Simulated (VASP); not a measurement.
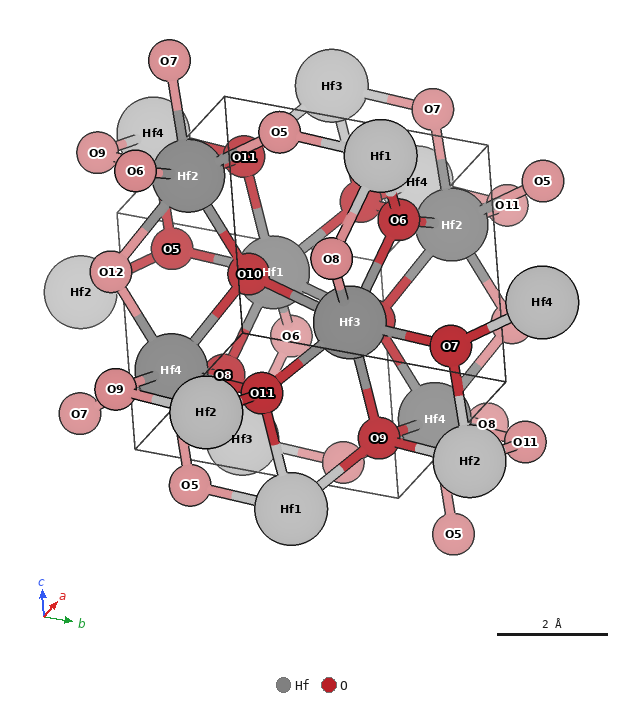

Fig. 1: The structure as given in the input (ball-and-stick view of the cell of the calculation, seen at an oblique angle; neighbours outside the cell are drawn fainter; atoms are numbered from 1 in the order of the input). Near neighbours in the crystal (not all of them lie inside the picture): Hf has 7 O at 2.03 to 2.25 Å; O has 3 Hf at 2.03 to 2.12 Å; O has 4 Hf at 2.14 to 2.25 Å.

HfO2: single-point calculation (part 1 of 2)

System: HfO2 (P2₁/c, 12 atoms in the cell).
Method: Kohn-Sham DFT of a periodic cell, PBE, VASP PAW PBE potentials, soft, no spin polarisation (VASP 6.6.1).

The structure derives from an entry of the Crystallography Open Database. It belongs to a series of runs on one base structure; here: grid = ENCUT=460 k=4x4x4 ISMEAR=0 SIGMA=0.05 PREC=Accurate EDIFF=1e-07 LREAL=False ADDGRID=True LASPH=True.

### INCAR
```
PREC = Accurate
ENCUT = 460
EDIFF = 1E-7
ISMEAR = 0
SIGMA = 0.05
LREAL = F
LASPH = T
NELM = 100
ALGO = Normal
ISIF = 2
LWAVE = F
LCHARG = F
GGA = PE
ADDGRID = T
```

### KPOINTS
```
regular mesh
0
Gamma
  4 4 4
```

### POSCAR
```
HfO2
1.0
    5.1180000000      0.0000000000      0.0000000000
    0.0000000000      5.1857000000      0.0000000000
   -0.8586630598      0.0000000000      5.2138671406
Hf O
4 8
Direct
    0.2755000000      0.4603000000      0.7080000000
    0.7245000000      0.9603000000      0.7920000000
    0.7245000000      0.5397000000      0.2920000000
    0.2755000000      0.0397000000      0.2080000000
    0.0742000000      0.1684000000      0.8467000000
    0.9258000000      0.6684000000      0.6533000000
    0.9258000000      0.8316000000      0.1533000000
    0.0742000000      0.3316000000      0.3467000000
    0.4487000000      0.7419000000      0.9801000000
    0.5513000000      0.2419000000      0.5199000000
    0.5513000000      0.2581000000      0.0199000000
    0.4487000000      0.7581000000      0.4801000000
```

Hardware: 1 thread of Intel Xeon (Sapphire Rapids), 128 GiB of memory available, shared host.

Launch command:
```bash
cat potpaw_PBE.64/Hf_pv/POTCAR potpaw_PBE.64/O_s/POTCAR > POTCAR
mpirun -np 1 vasp_std > vasp.out
```

### OSZICAR
```
N       E                     dE             d eps       ncg     rms          rms(c)
DAV:   1     0.654682961345E+03    0.65468E+03   -0.46128E+04  3120   0.156E+03
DAV:   2    -0.108075756816E+03   -0.76276E+03   -0.74835E+03  3548   0.490E+02
DAV:   3    -0.143632510982E+03   -0.35557E+02   -0.35494E+02  3672   0.102E+02
DAV:   4    -0.144008064812E+03   -0.37555E+00   -0.37530E+00  3800   0.114E+01
DAV:   5    -0.144012897810E+03   -0.48330E-02   -0.48319E-02  3696   0.122E+00    0.109E+02
DAV:   6    -0.122178812728E+03    0.21834E+02   -0.12333E+02  3704   0.576E+01    0.103E+02
DAV:   7    -0.122160016776E+03    0.18796E-01   -0.60866E+00  3816   0.112E+01    0.787E+01
DAV:   8    -0.122142081483E+03    0.17935E-01   -0.18876E+00  3392   0.929E+00    0.284E+01
DAV:   9    -0.122013520090E+03    0.12856E+00   -0.77977E-01  3544   0.486E+00    0.408E+00
DAV:  10    -0.122014190744E+03   -0.67065E-03   -0.19010E-02  3756   0.741E-01    0.243E+00
DAV:  11    -0.122014463493E+03   -0.27275E-03   -0.37501E-03  3560   0.302E-01    0.550E-01
DAV:  12    -0.122014607045E+03   -0.14355E-03   -0.40643E-04  3728   0.129E-01    0.809E-02
DAV:  13    -0.122014603877E+03    0.31682E-05   -0.28919E-05  3736   0.448E-02    0.486E-02
DAV:  14    -0.122014613260E+03   -0.93830E-05   -0.43333E-05  3596   0.327E-02    0.289E-02
DAV:  15    -0.122014614507E+03   -0.12472E-05   -0.38459E-06  3808   0.135E-02    0.200E-02
DAV:  16    -0.122014614461E+03    0.45829E-07   -0.53198E-07  3160   0.553E-03
   1 F= -.12201461E+03 E0= -.12201461E+03  d E =-.205903E-11
```

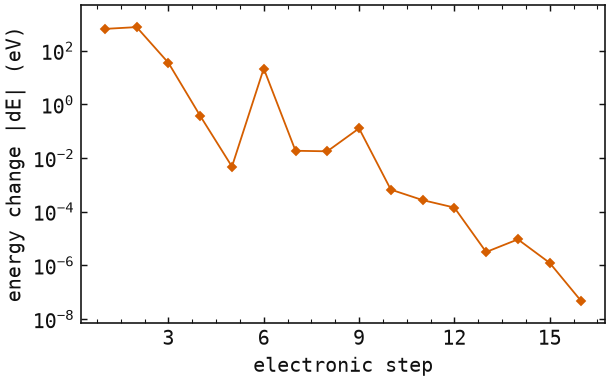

Fig. 2: Convergence of the self-consistent field: energy change |dE| against the electronic step. It takes 16 electronic steps. The density is held fixed in the first few steps, and dE rises again when its update begins.

### Parts of OUTCAR
```
PREC = Accurate
   ENCUT = 460
   EDIFF = 1E-7
   ISMEAR = 0
   LREAL = F
   LASPH = T
   NELM = 100
   ISIF = 2
   GGA = PE

 Found     30 irreducible k-points:

 Following reciprocal coordinates:
            Coordinates               Weight
  0.000000  0.000000  0.000000      1.000000
  0.250000  0.000000  0.000000      2.000000
  0.500000  0.000000  0.000000      1.000000
  0.000000  0.250000  0.000000      2.000000
  0.250000  0.250000  0.000000      4.000000
  0.500000  0.250000  0.000000      2.000000
   k-points           NKPTS =     30   k-points in BZ     NKDIM =     30   number of bands    NBANDS=     52
   number of dos      NEDOS =    301   number of ions     NIONS =     12
   total plane-waves  NPLWV =  51840
   dimension x,y,z NGX =    36 NGY =   36 NGZ =   40
   dimension x,y,z NGXF=    72 NGYF=   72 NGZF=   80
   ions per type =               4   8
   NGX,Y,Z   is equivalent  to a cutoff of  11.69, 11.54, 12.58 a.u.
   NGXF,Y,Z  is equivalent  to a cutoff of  23.39, 23.08, 25.17 a.u.
 SYSTEM =  unknown system
   PREC   = accura    normal or accurate (medium, high low for compatibility)
   ISTART =      0    job   : 0-new  1-cont  2-samecut
   ICHARG =      2    charge: 1-file 2-atom 10-const
   ISPIN  =      1    spin polarized calculation?
   LNONCOLLINEAR =      F non collinear calculations
   LSORBIT =      F    spin-orbit coupling
   LASPH  =      T    aspherical Exc in radial PAW
   ENCUT  =  460.0 eV  33.81 Ry    5.81 a.u.   8.95  9.07  9.24*2*pi/ulx,y,z
   NELM   =    100;   NELMIN=  2; NELMDL= -5     # of ELM steps
   EDIFF  = 0.1E-06   stopping-criterion for ELM
   LREAL  =      F    real-space projection
   EDIFFG = 0.1E-05   stopping-criterion for IOM
   NSW    =      0    number of steps for IOM
   IBRION =     -1    ionic relax: 0-MD 1-quasi-New 2-CG
   NFREE  =      0    steps in history (QN), initial steepest desc. (CG)
   ISIF   =      2    stress and relaxation
   ISYM   =      2    0-nonsym 1-usesym 2-fastsym
   POTIM  = 0.5000    time-step for ionic-motion
   TEBEG  =    0.0;   TEEND  =   0.0 temperature during run
   PSTRESS=    0.0 pullay stress
   NELECT =      88.0000    total number of electrons
   NUPDOWN=      -1.0000    fix difference up-down
   EMIN   =  10.00;   EMAX   =-10.00  energy-range for DOS
   EFERMI =   0.00;   METHOD = LEGACY
   ISMEAR =     0;   SIGMA  =   0.05  broadening in eV -4-tet -1-fermi 0-gaus
   EFERMI_NEDOS =   21; number of points for ismear=-14 and -15
   IALGO  =     38    algorithm
   IMIX   =      4    mixing-type and parameters
     AMIX     =   0.40;   BMIX     =  1.00
     AMIX_MAG =   1.60;   BMIX_MAG =  1.00
  volume/ion in A,a.u.               =      11.53        77.82
  Fermi-wavevector in a.u.,A,eV,Ry     =   1.407818  2.660390 26.966087  1.981952
  Thomas-Fermi vector in A             =   2.530039
   LORBIT       =      0    0 simple, 1 ext, 2 COOP (PROOUT), +10 PAW based schemes
   GGA     = PE    functional components
   LHFCALC =     F    Hartree Fock is set to
   AEXX    =    0.0000 exact exchange contribution
   IVDW    =     0    specifies the selected vdW correction
   LEPSILON=     F    determine dielectric tensor
   LRPA    =     F    only Hartree local field effects (RPA)
 non-spin polarized calculation
 Gauss-broadening in eV      SIGMA  =   0.05
  energy-cutoff  :      460.00
  volume of cell :      138.38
 maximum number of plane-waves:      3132
   NGX = 17   NGY = 19   NGZ = 19

 number of electron      88.0000002 magnetization

 Free energy of the ion-electron system (eV)
  ---------------------------------------------------
  ext. energy  EPLUGINS =         0.00000000
  ---------------------------------------------------
  free energy    TOTEN  =      -122.01461446 eV

  energy without entropy =     -122.01461446  energy(sigma->0) =     -122.01461446

 E-fermi :   3.6314     XC(G=0): -11.4332     alpha+bet :-12.3768

 val. band max:        3.4124360962   @ k =   0.0000   0.0000   0.0000
 cond. band min:       7.5238988415   @ k =   0.5000   0.0000   0.0000
 fundamental gap:      4.1114627453
 Fermi energy:         3.6314238979

 k-point     1 :       0.0000    0.0000    0.0000
  band No.  band energies     occupation
      1     -26.1293      2.00000
      2     -26.1026      2.00000
      3     -26.0726      2.00000
      4     -25.8876      2.00000
      5     -25.8227      2.00000
      6     -25.7790      2.00000
      7     -25.7634      2.00000
      8     -25.7225      2.00000
      9     -25.6924      2.00000
     10     -25.6910      2.00000
     11     -25.6332      2.00000
     12     -25.5837      2.00000
     13     -14.6639      2.00000
     14     -13.3042      2.00000
     15     -13.1495      2.00000
     16     -13.1284      2.00000
     17     -12.6367      2.00000
     18     -12.5760      2.00000
     19     -12.5140      2.00000
     20     -12.3956      2.00000
     21      -2.0663      2.00000
     22      -1.9569      2.00000
     23      -1.4559      2.00000
     24      -1.2415      2.00000
     25      -1.1258      2.00000
     26      -0.7782      2.00000
     27       0.0290      2.00000
     28       0.2873      2.00000
     29       0.4486      2.00000
     30       0.6323      2.00000
     31       0.6892      2.00000
     32       0.8185      2.00000
     33       1.4063      2.00000
     34       1.5105      2.00000
     35       1.5734      2.00000
     36       1.5923      2.00000
     37       1.8163      2.00000
     38       2.2588      2.00000
     39       2.3287      2.00000
     40       2.4266      2.00000
     41       2.8630      2.00000
     42       2.8784      2.00000
     43       3.2355      2.00000
     44       3.4124      2.00000
     45       7.9535      0.00000
     46       8.5107      0.00000
     47       8.6937      0.00000
     48       8.9098      0.00000
     49       9.0831      0.00000
     50       9.3300      0.00000
     51       9.6376      0.00000
     52       9.7468      0.00000

 k-point     2 :       0.2500    0.0000    0.0000
  band No.  band energies     occupation
      1     -26.0951      2.00000
      2     -26.0678      2.00000
      3     -26.0317      2.00000
      4     -25.9089      2.00000
      5     -25.8113      2.00000
      6     -25.7874      2.00000
      7     -25.7699      2.00000
      8     -25.7629      2.00000
      9     -25.6998      2.00000
     10     -25.6900      2.00000
     11     -25.6454      2.00000
     12     -25.6291      2.00000
     13     -14.4300      2.00000
     14     -13.2208      2.00000
     15     -13.1652      2.00000
     16     -13.1511      2.00000
     17     -12.7906      2.00000
     18     -12.6145      2.00000
     19     -12.5223      2.00000
     20     -12.4830      2.00000
     21      -1.9912      2.00000
     22      -1.7863      2.00000
     23      -1.4887      2.00000
     24      -1.1323      2.00000
     25      -1.0796      2.00000
     26      -0.6142      2.00000
     27      -0.0541      2.00000
     28       0.0077      2.00000
     29       0.3510      2.00000
     30       0.3692      2.00000
     31       0.8796      2.00000
     32       0.9748      2.00000
     33       1.0021      2.00000
     34       1.4472      2.00000
     35       1.8103      2.00000
     36       1.8771      2.00000
     37       2.0852      2.00000
     38       2.1124      2.00000
     39       2.2248      2.00000
     40       2.5215      2.00000
     41       2.7568      2.00000
     42       2.8478      2.00000
     43       2.8638      2.00000
     44       3.3689      2.00000
     45       7.8690      0.00000
     46       8.2426      0.00000
     47       8.6227      0.00000
     48       8.7936      0.00000
     49       9.2774      0.00000
     50       9.5232      0.00000
     51       9.5969      0.00000
     52       9.7687      0.00000
```
